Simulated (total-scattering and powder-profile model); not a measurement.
# Reading crystallite size from peak widths: Sr₂VMoO₆

Sr₂VMoO₆, tetragonal, space group P4/mmm (No. 123), a = 4.042 Å and c = 7.839 Å (computed by DFT). The lines were simulated for Co Kα₁ and Kα₂ radiation with everything equal but the crystallites: large ones, ones of 50 nm and 8 nm, and ones with a microstrain of 0.2 %. The left panel shows the shape that the simulation gives one line, without its neighbours; the right one shows the widths of all lines. All widths are those of the Kα₁ line alone; the Kα₂ line beside it widens the peak that is measured.

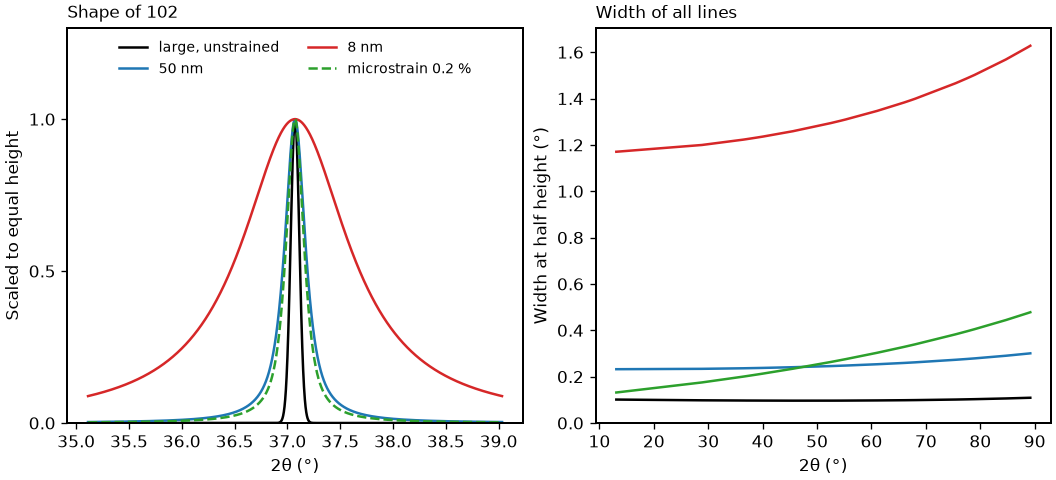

(102) at 37.1° is 0.097° wide for large, unstrained crystallites, which is the instrument's share, and 1.225° for crystallites of 8 nm. Scherrer's formula D = 0.9λ/(β cos θ), with the difference of 1.128° as β, gives 8.6 nm, close to the 8 nm put in. Microstrain, a spread of the lattice constants, broadens lines by 4ε tan θ and so acts most at high angles (0.132° to 0.478° wide over this range at 0.2 %), while the size broadens them by 1/cos θ, nearly evenly at low angles. That difference tells the two apart. Whether Sr₂VMoO₆ takes this structure at room conditions isn't tested here.
